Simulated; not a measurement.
# C₃H₉B: frequency calculation

- system: C₃H₉B
- method: RKS PBE0-D4/def2-TZVP

The geometry comes from this level: PBE0-D4/def2-TZVP. Figures and captions count atoms from 1; the log counts them from 0 in places.

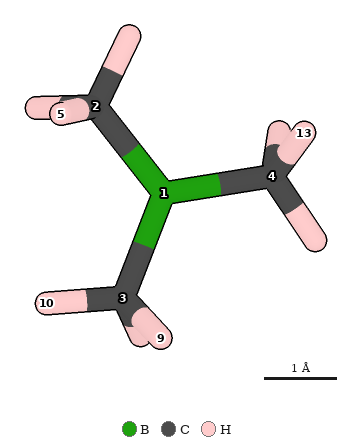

The structure as given in the input (stick view, seen at a tilt; atoms are numbered from 1 in the order of the input).

Summary:

```csv
quantity,value
outcome,converged
total energy,−3931.2209 eV
mean-field energy,−3931.0528 eV
dispersion energy,−0.1682 eV
largest force (length of the vector),0.006 eV/Å
dipole moment,0.00 D
hardware,"8 threads of Arm Neoverse V1, 23 GiB of memory available, shared host"
wall time,68 s (CPU time 7.9 min)
peak memory,0.63 GiB
```

Input file:
```yaml
crystal:
  periodic: [false, false, false]
  atoms:
    - {symbol: B, position_ang: [-0.127212, -0.360252, -0.093775]}
    - {symbol: C, position_ang: [0.974798, -0.302107, 1.021344]}
    - {symbol: C, position_ang: [0.288852, -0.477356, -1.601971]}
    - {symbol: C, position_ang: [-1.645015, -0.301314, 0.299055]}
    - {symbol: H, position_ang: [1.651836, 0.539477, 0.827714]}
    - {symbol: H, position_ang: [0.603534, -0.216619, 2.044699]}
    - {symbol: H, position_ang: [1.613177, -1.192187, 0.957203]}
    - {symbol: H, position_ang: [-0.203617, -1.342308, -2.062836]}
    - {symbol: H, position_ang: [-0.099299, 0.389310, -2.152608]}
    - {symbol: H, position_ang: [1.362368, -0.548092, -1.789156]}
    - {symbol: H, position_ang: [-1.880737, -1.146284, 0.958904]}
    - {symbol: H, position_ang: [-2.347350, -0.314471, -0.536989]}
    - {symbol: H, position_ang: [-1.843164, 0.589579, 0.907375]}
basis:
  gaussian: {orbitals: def2-TZVP}
hamiltonian: {xc: pbe0, dispersion: d4}
phonons: {temperatures: {t_min: 298.15, t_max: 900, t_step: 200}}
```

Launched with:
```bash
dft run in.yaml --threads 8 --pin off --events-out ev --progress --plain --max-ram 19148MiB
```

The program's output:
```
Functional definition: PBE0
  name "PBE0"
  cite "Adamo & Barone, J. Chem. Phys. 110, 6158 (1999) doi:10.1063/1.478522"
  cite "Perdew, Burke & Ernzerhof, Phys. Rev. Lett. 77, 3865 (1996) doi:10.1103/PhysRevLett.77.3865"
  parent pbe
  parameter a = 0.25
  parameter kappa = 0.804
  parameter beta = 0.06672455060314922
  exchange = (1 - a)*pbe_x(kappa = kappa, mu = beta*pi^2/3) + a*exact_x
  correlation = pbe_c(beta = beta)
1105 factors; their error is unknown
mean field evaluation 1: about -3918.3220 eV, gradient 7.5e1 eV
mean field evaluation 2: about -3915.4537 eV, gradient 7.7e1 eV
mean field evaluation 4: about -3931.0524 eV, gradient 2.6e0 eV
mean field evaluation 8: about -3931.0700 eV, gradient 1.1e-2 eV
mean field evaluation 16: about -3931.0527 eV, gradient 2.2e-5 eV
mean field -3931.05273296 eV, -144.4635233729 hartree, gradient 2.2e-5 eV, S^2 0.000000; 0 other end points of the search recorded, 0 dependent functions left out
the calculation of the forces begins
reference -3931.05276521 eV, -144.4635245582 hartree; 16, 16 occupied and 162, 162 virtual orbitals, 1105 factors
these checks for a lower state are left out or cut short: stability, starts, cluster_reference, orbital_swaps, neighbouring_geometries, increment
1105 factors; their error is unknown
mean field -3931.05260446 eV, -144.4635186509 hartree, gradient 2.6e-6 eV, S^2 0.000000; 0 other end points of the search recorded, 0 dependent functions left out
[... from here on the field's lines of each further geometry are left out, up to the last ...]
the calculation of the forces begins
reference -3931.05273103 eV, -144.4635233021 hartree; 16, 16 occupied and 162, 162 virtual orbitals, 1105 factors
these checks for a lower state are left out or cut short: stability, starts, cluster_reference, orbital_swaps, neighbouring_geometries, increment
1105 factors; their error is unknown
mean field -3931.05268787 eV, -144.4635217159 hartree, gradient 2.6e-6 eV, S^2 0.000000; 0 other end points of the search recorded, 0 dependent functions left out
the calculation of the forces begins
reference -3931.05272012 eV, -144.4635229012 hartree; 16, 16 occupied and 162, 162 virtual orbitals, 1105 factors
WARN: phonons: modes at or below zero, which the zero-point energy, F, S and C_V leave out: 2, the lowest at -44.74 cm⁻¹. A minimum has none, and a first-order saddle one
Total energy: -3931.22094860 eV, -144.4697051837 hartree
Atom 0 at    -0.127212    -0.360252    -0.093775 Å, force     0.000029     0.000054    -0.000513 eV/Å
Atom 1 at     0.974798    -0.302107     1.021344 Å, force    -0.002409     0.002396     0.000581 eV/Å
Atom 2 at     0.288852    -0.477356    -1.601971 Å, force     0.000296     0.000791     0.002686 eV/Å
Atom 3 at    -1.645015    -0.301314     0.299055 Å, force     0.003302     0.003168    -0.003733 eV/Å
Atom 4 at     1.651836     0.539477     0.827714 Å, force     0.000814     0.001146    -0.000597 eV/Å
Atom 5 at     0.603534    -0.216619     2.044699 Å, force     0.000781    -0.001196     0.000621 eV/Å
Atom 6 at     1.613177    -1.192187     0.957203 Å, force     0.000893    -0.001914     0.000814 eV/Å
Atom 7 at    -0.203617    -1.342308    -2.062836 Å, force    -0.000234    -0.001587    -0.001834 eV/Å
Atom 8 at    -0.099299     0.389310    -2.152608 Å, force    -0.000539     0.001191    -0.000675 eV/Å
Atom 9 at     1.362368    -0.548092    -1.789156 Å, force    -0.001037    -0.000990     0.000175 eV/Å
Atom 10 at    -1.880737    -1.146284     0.958904 Å, force    -0.000927    -0.002883     0.000754 eV/Å
Atom 11 at    -2.347350    -0.314471    -0.536989 Å, force    -0.000846    -0.001352     0.000417 eV/Å
Atom 12 at    -1.843164     0.589579     0.907375 Å, force    -0.000124     0.001175     0.001304 eV/Å
Dipole moment:     0.000059     0.000010    -0.000068 e Å
Vibrations: -44.74 -43.01 102.38 302.88 302.95 355.38 672.25 676.58 682.28 820.93 863.07 863.38 986.35 1179.31 1179.43 1309.06 1323.30 1323.52 1450.06 1450.46 1451.16 1452.19 1453.80 1461.44 3022.81 3022.99 3025.57 3080.21 3080.34 3082.22 3121.52 3123.93 3124.08 cm⁻¹, zero-point energy 3.059051 eV
```

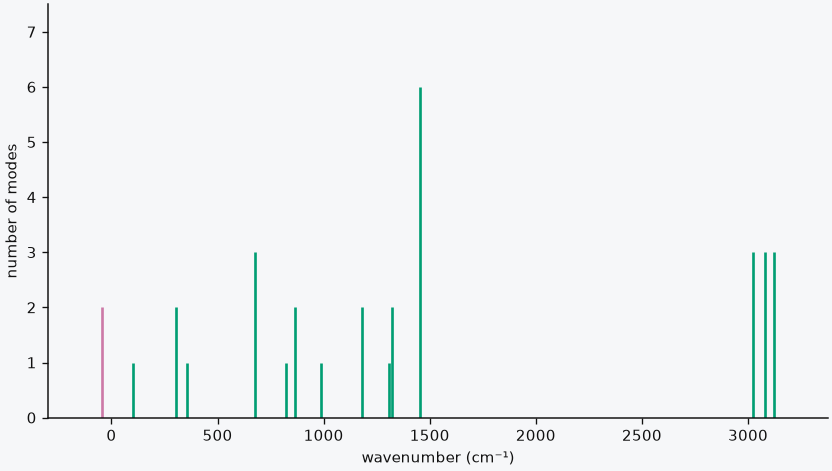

Harmonic vibrational wavenumbers from the force constants; neighbouring modes closer than 14 cm⁻¹ are counted in one stick, and imaginary ones are drawn at negative wavenumbers. 33 modes from 45i to 3124 cm⁻¹, 2 imaginary beyond 8i (45i, 43i cm⁻¹): not a minimum.

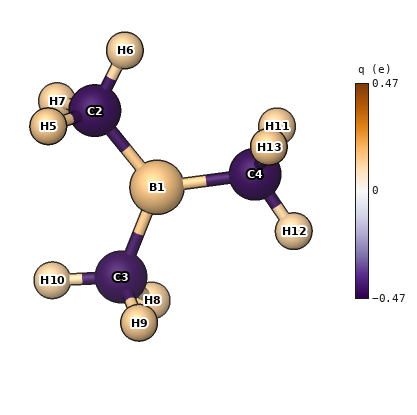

Mulliken charges, as the colour of each atom (ball-and-stick view, seen at a tilt; atoms are numbered from 1 in the order of the input). By element: B +0.15, C −0.45 and H +0.12 to +0.14 e.
